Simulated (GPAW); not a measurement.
# Where the states of a Be(110) film live

A slab of Be (space group P6₃/mmc) with (110) faces, 14 atomic planes thick (a = 3.584 Å and b = 3.958 Å in the plane). The left map weighs each state by its share in the outer layers of one face and the vacuum above them, the right one by its share in a slice in the middle. Computed with PBEsol in GPAW (a plane-wave cutoff of 420 eV and 10 × 10 × 1 k-points). Zero is the Fermi level.

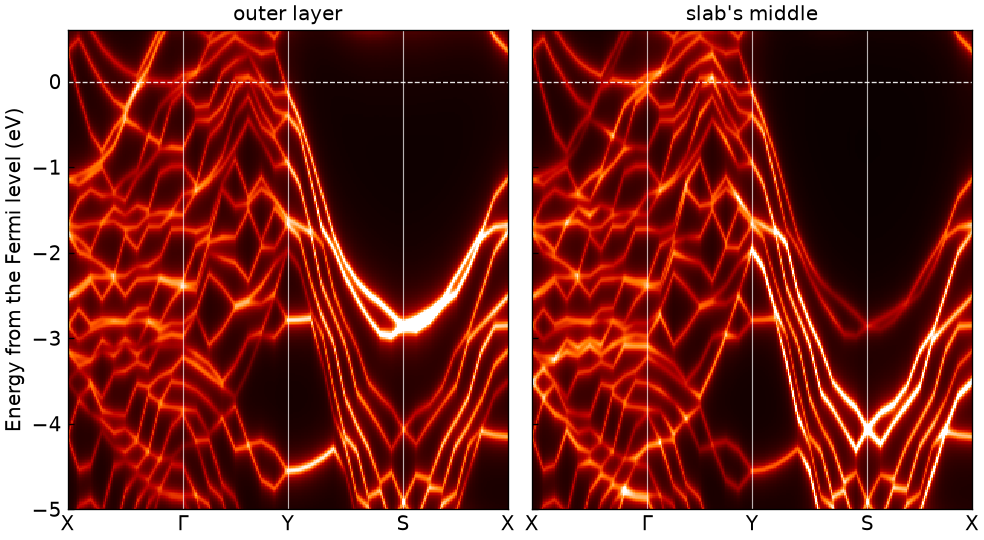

Of the levels at the labelled points, these lie mostly in the outer regions and hardly in the middle one:

| point | energy (eV) | weight in the two outer regions (%) | weight in the middle region (%) |
| --- | --- | --- | --- |
| S | −2.86 | 82 | 9 |

That is how surface states and resonances show up in a slab. With only 14 planes, though, a film level with a node in the middle can look much the same. For comparison, half of all levels shown have more than 48 % of their weight in the outer regions and more than 33 % in the middle one. In a film of 14 planes other surface states can reach the middle too and so miss this list.

For this picture levels are drawn 100 meV wide (full width at half height), and joined by number between the computed points, so a crossing can look like a narrow gap; bright means much weight. Each panel has its own colour scale. Spin–orbit coupling is left out.

Measured cost: 1.8 min on 4 MPI ranks of AMD EPYC 9R45 (Zen 5), shared host (GPAW, SCF and bands, PBEsol, Be, 28 atoms, k-mesh 10×10×1, cutoff 420 eV).
